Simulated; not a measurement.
# Single-point calculation of C2H2O2S

- system: C2H2O2S, SMILES C#C.O=S=O
- method: RKS PBE-D4/def2-TZVPPD

The geometry: rigid move from PBE0-D4/def2-TZVP.

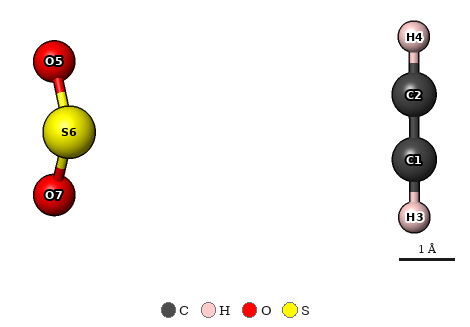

The structure (ball-and-stick view, seen on its broad side; atoms are numbered from 1 in the order of the input).

Input file:
```yaml
crystal:
  periodic: [false, false, false]
  atoms:
    - {symbol: C, position_ang: [0.286713, -0.425015, -1.446836]}
    - {symbol: C, position_ang: [-0.273751, 0.631208, -1.369071]}
    - {symbol: H, position_ang: [0.777930, -1.368142, -1.514017]}
    - {symbol: H, position_ang: [-0.779201, 1.566477, -1.298104]}
    - {symbol: O, position_ang: [-0.787501, 0.608450, 5.241689]}
    - {symbol: S, position_ang: [0.400909, -0.140808, 4.962324]}
    - {symbol: O, position_ang: [0.354628, -1.566954, 5.087688]}
basis:
  gaussian: {orbitals: "def2-TZVPPD.json"}
hamiltonian: {xc: pbe, dispersion: d4}
```

Run as:
```bash
dft run in.yaml --threads 4 --pin off --events-out ev --progress --plain --max-ram 9574MiB
```

Output:
```
Functional definition: PBE
  name "PBE"
  cite "Perdew, Burke & Ernzerhof, Phys. Rev. Lett. 77, 3865 (1996) doi:10.1103/PhysRevLett.77.3865"
  parent pbe
  parameter kappa = 0.804
  parameter beta = 0.06672455060314922
  exchange = pbe_x(kappa = kappa, mu = beta*pi^2/3)
  correlation = pbe_c(beta = beta)
1152 factors; their error is unknown
mean field evaluation 1: about -17008.5485 eV, gradient 9.4e1 eV
mean field evaluation 2: about -16938.8572 eV, gradient 2.1e2 eV
mean field evaluation 4: about -17024.5559 eV, gradient 1.5e1 eV
mean field evaluation 8: about -17025.0202 eV, gradient 5.5e-2 eV
mean field evaluation 16: about -17024.9976 eV, gradient 2.7e-4 eV
mean field -17024.99760859 eV, -625.6571221577 hartree, gradient 5.1e-5 eV, S^2 0.000000; 0 other end points of the search recorded, 0 dependent functions left out
reference -17024.99767655 eV, -625.6571246553 hartree; 23, 23 occupied and 216, 216 virtual orbitals, 1152 factors
Total energy: -17025.07259536 eV, -625.6598778709 hartree
```

Results in brief:

| quantity | value |
| --- | --- |
| outcome | converged |
| total energy | −17025.0726 eV |
| mean-field energy | −17024.9977 eV |
| dispersion energy | −0.0749 eV |
| SCF solution under orbital rotations | stable |
| hardware | 4 threads of Intel Xeon @ 3.00GHz, 31 GiB of memory available, shared host |
| wall time | 1.4 s (CPU time 4.4 s) |
| peak memory | 0.47 GiB |
